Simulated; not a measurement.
**Al2O3: an energy map of one atom**

This session takes Al2O3 and sets out to map the energy of atom 1 (Al) over a plane.

Computed with an electronic-structure code (DFT LDA, scalar-relativistic, plane waves, PAW, unless a step's input says otherwise).

## (1) Starting point

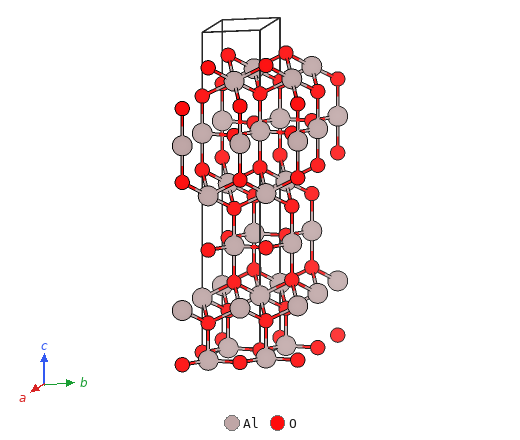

Start, viewed slightly off an axis; aluminium light grey, oxygen red. 2×2×1 cells are drawn. The cell drawn here is the conventional one.

Coordinates:

```cif
data_structure
_symmetry_space_group_name_H-M 'R3m:H'
_symmetry_Int_Tables_number 160
_cell_length_a 3.0017
_cell_length_b 3.0017
_cell_length_c 17.3001
_cell_angle_alpha 90.000
_cell_angle_beta 90.000
_cell_angle_gamma 120.000
_cell_volume 134.99
loop_
_atom_site_label
_atom_site_type_symbol
_atom_site_symmetry_multiplicity
_atom_site_Wyckoff_symbol
_atom_site_fract_x
_atom_site_fract_y
_atom_site_fract_z
_atom_site_occupancy
Al1 Al 3 a 0.00000 0.00000 0.19294 1
Al2 Al 3 a 0.66667 0.33333 0.02659 1
O1 O 3 a 0.00000 0.00000 0.02817 1
O2 O 3 a 0.33333 0.66667 0.24879 1
O3 O 3 a 0.66667 0.33333 0.13984 1
```

It goes back to an entry of the Materials Project, which need not be the stable form.

No relaxation comes first: the listed cell is the starting point.

## (2) The scan: an energy map of one atom

Atom 1 (Al) is moved by p along (0.707, 0.707, 0.000) and q along (0.000, 0.000, 1.000) (Å), all else fixed; its images in the other cells move with it. Points alike by symmetry are run once.

## (3) p = -0.450, q = -0.450

Contents of input.yaml:

```yaml
crystal:
  lattice:
    - [1.500843248, 0.8665122532, 5.76671378]
    - [-1.500843248, 0.8665122532, 5.76671378]
    - [0.0, -1.7330245065, 5.76671378]
  atoms:
    - { symbol: Al, position: [0.6138406703, 0.8258535184, 0.9034556067] }
    - { symbol: Al, position: [0.30673961, 0.30673961, 0.30673961] }
    - { symbol: O, position: [0.97182741, 0.97182741, 0.97182741] }
    - { symbol: O, position: [0.41787587, 0.41787587, 0.41787587] }
    - { symbol: O, position: [0.19349481, 0.19349481, 0.19349481] }
basis:
  ecutwfc: 420
kpoints:
  mp_grid: { grid: [12, 12, 12] }
hamiltonian:
  xc: lda
scf:
  occupations: { method: gaussian, width: 0.05 }
output:
  forces: true
  stress: true
  eigenvalues: true
```

Launch:

```bash
dft run input.yaml --threads 1 --pin off --max-ram 2560MiB --backend cpu --events-out ev --progress --plain --runs-dir out
```

The log of the run, shortened:

```text
Warning: RAYON_NUM_THREADS=1 ignored (pool sized by the plan → 1); use --threads N
[...]
Pseudopotentials: kind: paw
Pseudopotential: Al, paw, valence charge 3, recommended cutoff 420 eV (normal), Al.paw
Pseudopotential: O, paw, valence charge 6, recommended cutoff 420 eV (normal), O.paw
Functional definition: SPW92
[...]
Crystal: 5 atoms, lattice volume = 44.998 Å³
Basis set: ecut = 420 eV, 841 PW (Γ), FFT grids on a1−a3, a2−a3, a3
Bands: 17, of which v1, the nominal top of the filled ones, is band 12 counted from 1 (11 counted from 0)
Symmetry: 1 space group operations
Space group: P1 (ITA 1), of the structure as read, at distance tolerance 3.6e-5 Å
k-points: 868 of 1728 (time reversal used)
[...]
E sigma→0 (E₀):  -2696.234711 eV
Fermi energy:    9.852196 eV
[...]
--- Forces (eV/Å), atoms counted from 1 ---
  atom   1  Al    -0.44806978     6.46763817    10.22551086
  atom   2  Al    -0.04375814    -0.09638609    -4.75874417
  atom   3  O      0.17594023     0.10088388     1.78589970
  atom   4  O      0.31146485    -6.59401994    -5.68046715
  atom   5  O      0.00442710     0.12186856    -1.57219542
[...]
--- Stress (GPa, compression-positive) ---
       11.171729     -12.283557      -1.740901
      -12.283554      48.719604      12.443074
       -1.740899      12.443075      -7.698099
  P = ⅓ Tr σ = 17.3977 GPa (173.977 kbar)
--- Band table (eV; the first three rows and the last of 868) ---
  k-point 0: bands = ["-13.3630", "-11.5740", "-7.3789", "1.1637", "1.9667", "3.0013", "3.1997", "3.2703", "3.9075", "7.4661", "8.7283", "9.1771", "10.5181", "14.1930", "16.3139", "18.9822"]
[...]
```

Wall time 19 s (1 thread of Oxide Virtual Turin-like (Zen 5), shared host); peak memory 0.93 GiB.

## (4) Point p = -0.450, q = 0.000

input.yaml: that of step 3 with these lines changed.

```diff
@@ -6,3 +6,3 @@
   atoms:
-    - { symbol: Al, position: [0.6138406703, 0.8258535184, 0.9034556067] }
+    - { symbol: Al, position: [0.6398520185, 0.8518648666, 0.9294669549] }
     - { symbol: Al, position: [0.30673961, 0.30673961, 0.30673961] }
```

Launch:

```bash
dft run input.yaml --threads 1 --pin off --max-ram 2560MiB --backend cpu --events-out ev --progress --plain --runs-dir out
```

The log of the run, shortened:

```text
[...]
SCF converged after 6 iterations
Free energy (F): -2698.355760 eV
[...]
E sigma→0 (E₀):  -2698.355760 eV
Fermi energy:    9.441642 eV
[...]
--- Forces (eV/Å), atoms counted from 1 ---
  atom   1  Al     4.23633583     3.53595764    -2.11883695
  atom   2  Al    -0.05094435    -0.04161090    -0.02821516
  atom   3  O      0.04256506     0.00654653     0.02742719
[...]
--- Stress (GPa, compression-positive) ---
       15.121668       8.350572     -15.977490
        8.350576       8.704695      -2.343359
      -15.977491      -2.343358       9.398662
  P = ⅓ Tr σ = 11.0750 GPa (110.750 kbar)
--- Band table (eV; the first three rows and the last of 868) ---
  k-point 0: bands = ["-12.1798", "-10.4409", "-9.3717", "2.3559", "2.7122", "3.5378", "3.5497", "5.1793", "5.3344", "6.4697", "6.6952", "7.3065", "11.5768", "14.6607", "15.0529", "19.6934"]
[...]
```

Wall time 19 s (1 thread of Oxide Virtual Turin-like (Zen 5), shared host); peak memory 0.94 GiB.

## (5) At p = -0.450, q = 0.450

input.yaml: that of step 4 with these lines changed.

```diff
@@ -6,3 +6,3 @@
   atoms:
-    - { symbol: Al, position: [0.6398520185, 0.8518648666, 0.9294669549] }
+    - { symbol: Al, position: [0.6658633667, 0.8778762148, 0.9554783031] }
     - { symbol: Al, position: [0.30673961, 0.30673961, 0.30673961] }
```

Launch:

```bash
dft run input.yaml --threads 1 --pin off --max-ram 2560MiB --backend cpu --events-out ev --progress --plain --runs-dir out
```

The log of the run, shortened:

```text
[...]
SCF converged after 6 iterations
Free energy (F): -2694.417005 eV
[...]
E sigma→0 (E₀):  -2694.417005 eV
Fermi energy:    10.126833 eV
[...]
--- Forces (eV/Å), atoms counted from 1 ---
  atom   1  Al    17.95167489     8.54604568   -13.71387947
  atom   2  Al    -0.13723421    -0.05737762     4.70468145
  atom   3  O     -0.07980183    -0.11644825    -2.15583980
[...]
--- Stress (GPa, compression-positive) ---
       83.628368      36.990307     -33.772219
       36.990306      22.429535     -17.736032
      -33.772225     -17.736037     -12.054305
  P = ⅓ Tr σ = 31.3345 GPa (313.345 kbar)
--- Band table (eV; the first three rows and the last of 868) ---
  k-point 0: bands = ["-13.4268", "-11.7540", "-7.2609", "1.1047", "2.1839", "2.7254", "2.8657", "3.2962", "3.6039", "7.3723", "8.7762", "9.3753", "10.8773", "13.8759", "16.4117", "18.4378"]
[...]
```

Wall time 20 s (1 thread of Oxide Virtual Turin-like (Zen 5), shared host); peak memory 0.93 GiB.

## (6) Point p = 0.000, q = -0.450

input.yaml: that of step 5 with these lines changed.

```diff
@@ -6,3 +6,3 @@
   atoms:
-    - { symbol: Al, position: [0.6658633667, 0.8778762148, 0.9554783031] }
+    - { symbol: Al, position: [0.7810499318, 0.7810499318, 0.7810499318] }
     - { symbol: Al, position: [0.30673961, 0.30673961, 0.30673961] }
```

Launch:

```bash
dft run input.yaml --threads 1 --pin off --max-ram 2560MiB --backend cpu --events-out ev --progress --plain --runs-dir out
```

The log of the run, shortened:

```text
Warning: RAYON_NUM_THREADS=1 ignored (pool sized by the plan → 1); use --threads N
[...]
Pseudopotentials: kind: paw
Pseudopotential: Al, paw, valence charge 3, recommended cutoff 420 eV (normal), Al.paw
Pseudopotential: O, paw, valence charge 6, recommended cutoff 420 eV (normal), O.paw
Functional definition: SPW92
[...]
Crystal: 5 atoms, lattice volume = 44.998 Å³
Basis set: ecut = 420 eV, 841 PW (Γ), FFT grids on a1−a3, a2−a3, a3
[...]
  atom   5  O      0.00000000     0.00000000    -2.15336537
[...]
--- Stress (GPa, compression-positive) ---
       11.306753       0.000000       0.000000
        0.000000      11.306753       0.000000
        0.000000       0.000000     -13.518408
  P = ⅓ Tr σ = 3.0317 GPa (30.317 kbar)
--- Band table (eV; the first three rows and the last of 189) ---
  k-point 0: bands = ["-13.2428", "-11.4602", "-7.2115", "1.3655", "2.7665", "2.7665", "3.3704", "3.3704", "3.4047", "7.7710", "9.0239", "9.0239", "10.6377", "14.5359", "16.4084", "18.8985"]
[...]
```

It took 5.7 s on 1 thread of Oxide Virtual Turin-like (Zen 5), shared host; peak memory 0.46 GiB.

## (7) p = 0.000, q = 0.450

input.yaml: that of step 6 with these lines changed.

```diff
@@ -6,3 +6,3 @@
   atoms:
-    - { symbol: Al, position: [0.7810499318, 0.7810499318, 0.7810499318] }
+    - { symbol: Al, position: [0.8330726282, 0.8330726282, 0.8330726282] }
     - { symbol: Al, position: [0.30673961, 0.30673961, 0.30673961] }
```

Launch:

```bash
dft run input.yaml --threads 1 --pin off --max-ram 2560MiB --backend cpu --events-out ev --progress --plain --runs-dir out
```

The log of the run, shortened:

```text
Warning: RAYON_NUM_THREADS=1 ignored (pool sized by the plan → 1); use --threads N
[...]
Pseudopotentials: kind: paw
Pseudopotential: Al, paw, valence charge 3, recommended cutoff 420 eV (normal), Al.paw
Pseudopotential: O, paw, valence charge 6, recommended cutoff 420 eV (normal), O.paw
Functional definition: SPW92
[...]
Crystal: 5 atoms, lattice volume = 44.998 Å³
Basis set: ecut = 420 eV, 841 PW (Γ), FFT grids on a1−a3, a2−a3, a3
[...]
  atom   5  O      0.00000000    -0.00000000     3.41716265
[...]
--- Stress (GPa, compression-positive) ---
       17.231151       0.000000       0.000000
        0.000000      17.231151       0.000000
        0.000000       0.000000     -23.369866
  P = ⅓ Tr σ = 3.6975 GPa (36.975 kbar)
--- Band table (eV; the first three rows and the last of 189) ---
  k-point 0: bands = ["-13.3356", "-11.6421", "-7.0851", "1.3990", "2.6040", "2.6040", "3.1472", "3.2491", "3.2491", "7.6884", "9.2109", "9.2109", "11.1012", "14.2408", "16.5791", "18.6149"]
[...]
```

Run time: 4.6 s. Hardware: 1 thread of Oxide Virtual Turin-like (Zen 5), shared host; peak memory 0.44 GiB.

## (8) At p = 0.450, q = -0.450

input.yaml: that of step 7 with these lines changed.

```diff
@@ -6,3 +6,3 @@
   atoms:
-    - { symbol: Al, position: [0.8330726282, 0.8330726282, 0.8330726282] }
+    - { symbol: Al, position: [0.9482591933, 0.7362463452, 0.6586442569] }
     - { symbol: Al, position: [0.30673961, 0.30673961, 0.30673961] }
@@ -23 +23,5 @@
   eigenvalues: true
+  write_density: true
+  write_potential: true
+  elf: true
+  volumetric_format: npy
```

Launch:

```bash
dft run input.yaml --threads 1 --pin off --max-ram 2560MiB --backend cpu --events-out ev --progress --plain --runs-dir out
```

The log of the run, shortened:

```text
[...]
SCF converged after 6 iterations
Free energy (F): -2694.605258 eV
[...]
E sigma→0 (E₀):  -2694.605258 eV
Fermi energy:    9.868242 eV
[...]
--- Forces (eV/Å), atoms counted from 1 ---
  atom   1  Al   -16.00539290    -7.50807424    14.39983826
  atom   2  Al     0.15433693     0.09551002    -4.69230098
  atom   3  O     -0.01344770    -0.08949741     1.71971350
[...]
--- Stress (GPa, compression-positive) ---
       72.367219      34.113665     -31.627351
       34.113664      16.682188     -14.720858
      -31.627354     -14.720860      -2.035187
  P = ⅓ Tr σ = 29.0047 GPa (290.047 kbar)
--- Band table (eV; the first three rows and the last of 868) ---
  k-point 0: bands = ["-13.3675", "-11.5786", "-7.3824", "1.0760", "2.2062", "2.9529", "3.1933", "3.4118", "3.6254", "7.4577", "8.5787", "9.2289", "10.5028", "14.1536", "16.3456", "18.8115", "19.1025"]
[...]
```

Wall time 33 s (1 thread of Oxide Virtual Turin-like (Zen 5), shared host); peak memory 0.92 GiB.

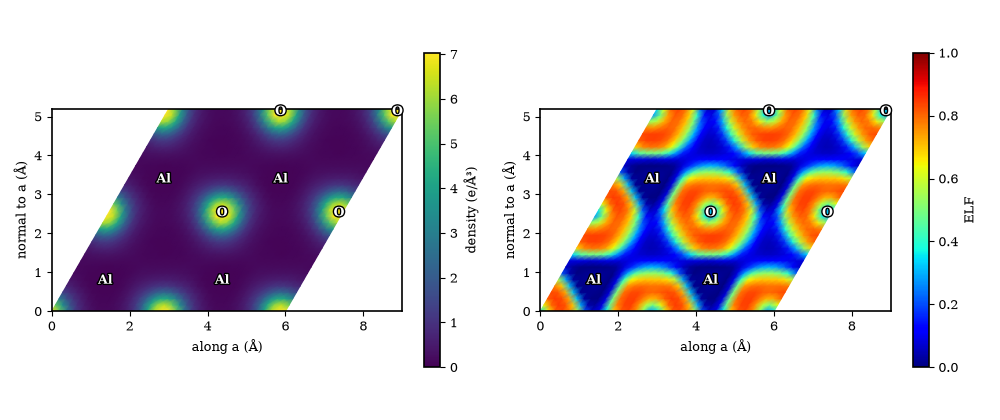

Density (left) and ELF (right) in a lattice plane of the grid's cell (edges 3.00 and 3.00 Å, at 0.915 of the third edge), which holds Al and O. Only atoms in the plane are labelled. Both are smooth fields of the valence electrons: close to the nuclei they are not physical.

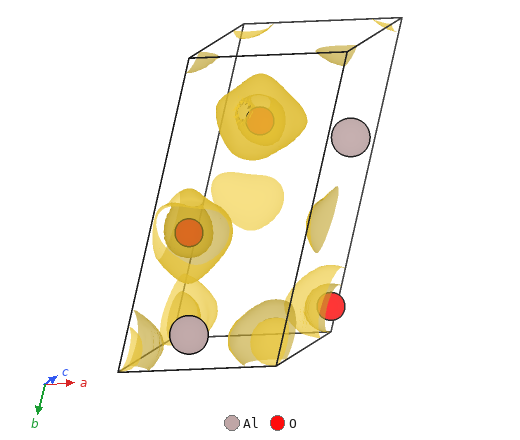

Surface of ELF = 0.79, drawn in one cell.

Maxima of ELF outside the ion cores: 0.87 beside O, off the lines to its neighbours, 0.5 Å from O; 0.85 on the O–Al line, 0.7 Å from O; 0.85 in the shell around O, 0.7 Å from O.

## (9) Point p = 0.450, q = 0.000

input.yaml: that of step 8 with these lines changed.

```diff
@@ -6,3 +6,3 @@
   atoms:
-    - { symbol: Al, position: [0.9482591933, 0.7362463452, 0.6586442569] }
+    - { symbol: Al, position: [0.9742705415, 0.7622576934, 0.6846556051] }
     - { symbol: Al, position: [0.30673961, 0.30673961, 0.30673961] }
@@ -23,5 +23 @@
   eigenvalues: true
-  write_density: true
-  write_potential: true
-  elf: true
-  volumetric_format: npy
```

Launch:

```bash
dft run input.yaml --threads 1 --pin off --max-ram 2560MiB --backend cpu --events-out ev --progress --plain --runs-dir out
```

The log of the run, shortened:

```text
[...]
SCF converged after 6 iterations
Free energy (F): -2698.438250 eV
[...]
E sigma→0 (E₀):  -2698.438250 eV
Fermi energy:    9.440831 eV
[...]
--- Forces (eV/Å), atoms counted from 1 ---
  atom   1  Al    -3.41274223    -3.49166717     1.41234553
  atom   2  Al     0.03463901     0.04067730     0.05225394
  atom   3  O      0.03893561     0.00074272    -0.00796166
[...]
--- Stress (GPa, compression-positive) ---
       12.025499       6.055977     -12.569359
        6.055980      10.268664       0.873613
      -12.569359       0.873614       9.035267
  P = ⅓ Tr σ = 10.4431 GPa (104.431 kbar)
--- Band table (eV; the first three rows and the last of 868) ---
  k-point 0: bands = ["-12.1770", "-10.4379", "-9.3730", "2.3541", "2.7191", "3.5402", "3.5557", "5.0689", "5.4219", "6.5571", "6.6230", "7.3111", "11.5706", "14.6985", "15.0280", "19.7609"]
[...]
```

Run time: 18 s. Hardware: 1 thread of Oxide Virtual Turin-like (Zen 5), shared host; peak memory 0.93 GiB.

## (10) Point p = 0.450, q = 0.450

input.yaml: that of step 9 with these lines changed.

```diff
@@ -6,3 +6,3 @@
   atoms:
-    - { symbol: Al, position: [0.9742705415, 0.7622576934, 0.6846556051] }
+    - { symbol: Al, position: [1.0002818897, 0.7882690416, 0.7106669533] }
     - { symbol: Al, position: [0.30673961, 0.30673961, 0.30673961] }
```

Launch:

```bash
dft run input.yaml --threads 1 --pin off --max-ram 2560MiB --backend cpu --events-out ev --progress --plain --runs-dir out
```

The log of the run, shortened:

```text
[...]
SCF converged after 6 iterations
Free energy (F): -2696.215877 eV
[...]
E sigma→0 (E₀):  -2696.215877 eV
Fermi energy:    10.103134 eV
[...]
--- Forces (eV/Å), atoms counted from 1 ---
  atom   1  Al     0.29257525    -7.32162691    -9.65837248
  atom   2  Al    -0.01831210     0.05629600     4.78475104
  atom   3  O      0.16791187     0.12466206    -2.16325273
[...]
--- Stress (GPa, compression-positive) ---
       15.596649     -13.859710       2.341313
      -13.859706      56.683138      15.459132
        2.341315      15.459134     -16.778146
  P = ⅓ Tr σ = 18.5005 GPa (185.005 kbar)
--- Band table (eV; the first three rows and the last of 868) ---
  k-point 0: bands = ["-13.4308", "-11.7398", "-7.2520", "1.1921", "1.9541", "2.7537", "2.9335", "3.0850", "3.9316", "7.3986", "8.9121", "9.3366", "10.8685", "13.9130", "16.3724", "18.6974"]
[...]
```

Wall time 19 s (1 thread of Oxide Virtual Turin-like (Zen 5), shared host); peak memory 0.93 GiB.

[end of part 1 of 3]
